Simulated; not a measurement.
# Fe on the B site in BP: how the atoms around it move

Fe on the B site in BP, a crystal with space group F4̄3m: charge state −1, in a supercell of 54 atoms whose total spin moment was set to 2 μB. The atoms were relaxed with r²SCAN.

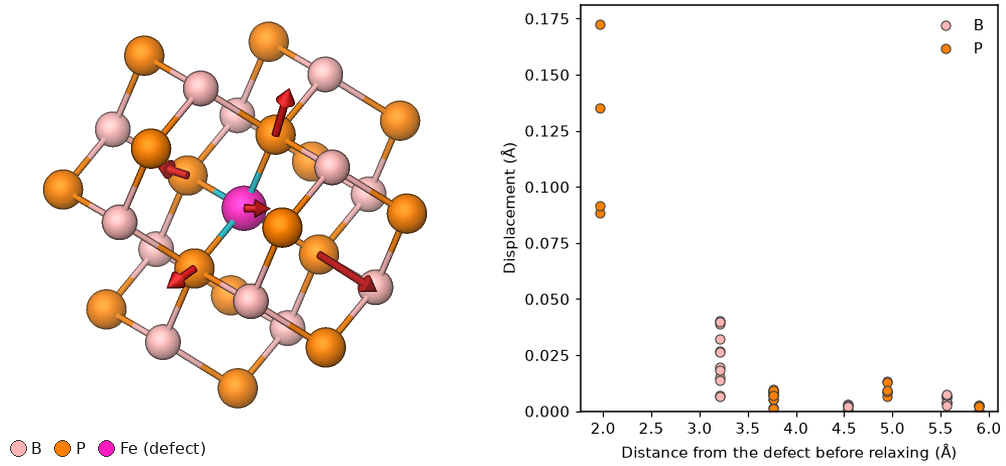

Left: the surroundings of the defect before relaxing, with arrows 9 times as long as the displacements. Right: how far each other atom moves.

The nearest neighbours of the Fe atom are four P. Their distance from it grows from 1.96 to 2.09 Å on average. The largest displacement of another atom is 0.17 Å; beyond 4.8 Å, half the shortest distance between a defect and its periodic image, no atom moves by more than 0.02 Å.

Measured cost: 19 min on 4 threads of Arm Neoverse N1, shared host (relaxation of atoms, r2SCAN, spin-polarised, FeB26P27, 54 atoms, charge -1, k-mesh 2×2×2, cutoff 500 eV).
